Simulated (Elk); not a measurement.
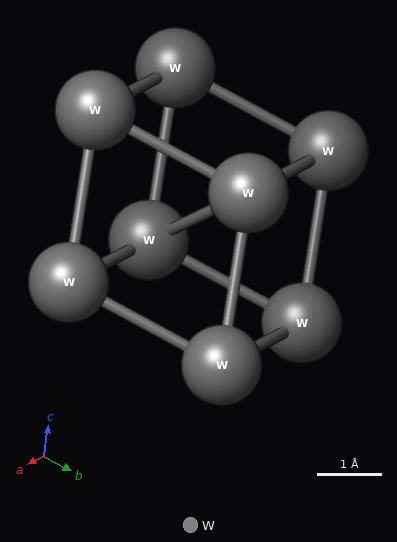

The structure as given in the input (ball-and-stick view of the cell of the calculation, seen slightly off an axis). Near neighbours in the crystal (not all of them lie inside the picture): W has 8 W at 2.74 Å.

**Run report: W, single-point calculation**

The run: single-point calculation of W (Im-3m, 1 atom in the cell). Method and program: DFT, PBEsol, all-electron APW+lo, Dirac cores, scalar-relativistic bands; ground state, no spin polarisation (Elk 11.2.3 (patched build)).

The structure derives from an entry of the Crystallography Open Database. It belongs to a series of runs on one base structure; here: swidth = 0.01.

Input (elk.in):
```
tasks
  0

xctype
  22

rgkmax
  7.5

gmaxvr
  14.0

lmaxapw
  9

lmaxo
  7

lmaxi
  2

nrmtscf
  1.5

lradstp
  4

nempty
  5

epspot
  1e-06

epsengy
  0.0001

maxscl
  150

swidth
  0.01

sppath
  './'

avec
  -2.99019868467 2.99019868467 2.99019868467
  2.99019868467 -2.99019868467 2.99019868467
  2.99019868467 2.99019868467 -2.99019868467

atoms
  1
  'W.in'
  1
  0.000000000000 0.000000000000 0.000000000000   0.000 0.000 0.000

ngridk
  12 12 12
```

Run on 1 thread of Arm Neoverse V2, 24 GiB of memory available, shared host.

Run as:
```bash
OMP_NUM_THREADS=1 elk
```

Standard output:
```
┌─────────────────────────────────┐
│ Elk code version 11.2.3 started │
└─────────────────────────────────┘

Info(readinput): the functional depends on the density's gradient
 twice the muffin-tin radial points are taken where nrmtscf is not given

┌──────────────────┐
│ Current task : 0 │
└──────────────────┘

┌──────────────────┐
│ Elk code stopped │
└──────────────────┘
```

INFO.OUT (set-up, first and last loops):
```
┌─────────────────────────┐
│ Elk code version 11.2.3 │
└─────────────────────────┘

All units are atomic (Hartree, Bohr, etc.)

┌─────────────────────────────────────────────────┐
│ Ground-state run starting from atomic densities │
└─────────────────────────────────────────────────┘

Lattice vectors :
  -2.990198685       2.990198685       2.990198685
   2.990198685      -2.990198685       2.990198685
   2.990198685       2.990198685      -2.990198685

Reciprocal lattice vectors :
 -0.2123030796E-16   1.050630070       1.050630070
   1.050630070     -0.2123030796E-16   1.050630070
   1.050630070       1.050630070     -0.2123030796E-16

Unit cell volume      :    106.9449125
Brillouin zone volume :    2.319420415

Muffin-tin inner radius fraction :   0.1000000000E-01

Nuclei treated as point charges

Species : 1 (W)
 parameters loaded from : W.in
 name : tungsten
 nuclear charge    :   -74.00000000
 electronic charge :    74.00000000
 atomic mass :    335119.8193
 muffin-tin radius :    2.380000000
 number of radial points in muffin-tin :   1049
 inner part over the whole radius :   0.9947706319E-02
 number on inner part of muffin-tin    :    757
 approximate nuclear radius :   0.1010025921E-03
 number of mesh points to nuclear radius :    411
 atomic positions (lattice), magnetic fields (Cartesian) :
  1 :   0.00000000  0.00000000  0.00000000    0.00000000  0.00000000  0.00000000

Total number of atoms per unit cell :    1
Total muffin-tin volume :    56.47022010
 ratio of muffin-tin to unit cell volume :   0.5280309157

Spin treatment :
 spin-unpolarised

Number of Bravais lattice symmetries :   48
Number of crystal symmetries         :   48
Crystal has inversion symmetry
Real symmetric eigensolver will be used

k-point grid :     12    12    12
k-point offset :    0.000000000       0.000000000       0.000000000
k-point set is reduced with full crystal symmetry group
Total number of k-points :       72

Muffin-tin radius times maximum |G+k| :    7.500000000
 using average radius
Maximum |G+k| for APW functions       :    3.151260504
Maximum (1/2)|G+k|²                   :    4.965221383
Maximum |G| for potential and density :    14.00000000
Constant for pseudocharge density :    8
 order of it for each species :   15
 order of it for pair densities of each species (exact exchange by exxq0 0: 16) :   11
Radial integration step length :    4

G-vector grid sizes :     24    24    24
Number of G-vectors :     4921

Maximum angular momentum used for
 APW functions            :    9
 outer part of muffin-tin :    7
 inner part of muffin-tin :    2

Total nuclear charge    :   -74.00000000
Total core charge       :    46.00000000
Total valence charge    :    28.00000000
Total excess charge     :    0.000000000
Total electronic charge :    74.00000000

Effective Wigner radius, rₛ :   0.7013690545

Number of empty states         :      5
Total number of valence states :     20
Total number of core states    :     46

Third-order local-orbitals added for an l without core states : T
Total number of local-orbitals :     39

Exchange-correlation functional :     22     0     0
 PBEsol, Phys. Rev. Lett. 100, 136406 (2008)
 gradient requirement :    1
 generalised gradient approximation (GGA)

Smearing type :    3
 Fermi-Dirac
Smearing width :   0.1000000000E-01
Effective electronic temperature (K) :    3157.750248

Mixing type :    3
 Broyden mixing, J. Phys. A: Math. Gen. 17, L317 (1984)

Kohn-Sham potential initialised from atomic data

┌──────────────────────────────┐
│ Self-consistent loop started │
└──────────────────────────────┘

┌─────────────────┐
│ Loop number : 1 │
└─────────────────┘

Energies :
 Fermi                       :     0.38376483093314
 sum of occupied eigenvalues :     -9890.7810181763
 electron kinetic            :      18201.253205058
 core electron kinetic       :      17565.700758577
 Coulomb                     :     -34042.763001669
 Coulomb potential           :     -27672.595042486
 nuclear-nuclear             :     -1666.1470082772
 electron-nuclear            :     -37118.584933962
 Hartree                     :      4741.9689405701
 Madelung                    :     -20206.465480426
 xc potential                :     -419.43918074757
 exchange                    :     -315.31243295457
 correlation                 :     -5.0455923099730
 electron entropic           :    -0.40234216079598E-02
 total energy                :     -16161.871845297

Charges :
 core                        :    46.00000000
 valence                     :    28.00000000
 interstitial                :    2.514375351
 muffin-tins (core leakage)
  species : 1 (W)
   atom 1                    :    71.48562465     (  0.1783557366E-05)
 total in muffin-tins        :    71.48562465
 total calculated charge     :    74.00027590
 total charge                :    74.00000000
 error                       :   0.2759039512E-03

[... loops left out ...]

┌──────────────────┐
│ Loop number : 15 │
└──────────────────┘

Energies :
 Fermi                       :     0.54698950627557
 sum of occupied eigenvalues :     -9883.6227962188
 electron kinetic            :      18207.235206821
 core electron kinetic       :      17566.504685950
 Coulomb                     :     -34048.010215899
 Coulomb potential           :     -27668.582478098
 nuclear-nuclear             :     -1666.1470082772
 electron-nuclear            :     -37133.364592061
 Hartree                     :      4751.5013844389
 Madelung                    :     -20213.718976850
 xc potential                :     -422.27552494225
 exchange                    :     -315.57289943010
 correlation                 :     -5.0471755865380
 electron entropic           :    -0.46045401398419E-02
 total energy                :     -16161.399688635

Charges :
 core                        :    46.00000000
 valence                     :    28.00000000
 interstitial                :    2.387061130
 muffin-tins (core leakage)
  species : 1 (W)
   atom 1                    :    71.61293887     (  0.1614334884E-05)
 total in muffin-tins        :    71.61293887
 total calculated charge     :    74.00027324
 total charge                :    74.00000000
 error                       :   0.2732419550E-03

┌──────────────────────────────┐
│ Self-consistent loop stopped │
└──────────────────────────────┘

Wrote STATE.OUT
```

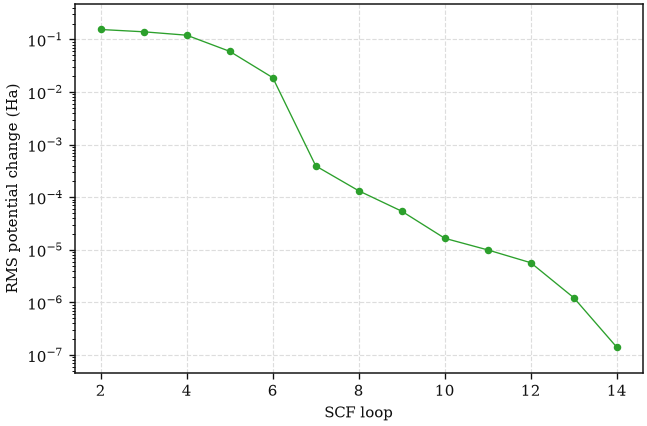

Convergence of the self-consistent field: RMS potential change against the SCF loop. The residual falls at every step.

Key numbers:

- outcome: converged
- space group (tolerance 0.01 Å): Im-3m (229)
- total energy: −16161.399689 hartree
- Fermi energy: 0.546990 hartree
- wall time: 8.9 s
- peak memory: 0.05 GiB

Remarks:

Settings chosen away from the usual ones: swidth = 0.01. These settings are looser than, or depart from, a standard set-up, so the numbers are not reference values for this system. Spin–orbit coupling is left out, which matters for W.
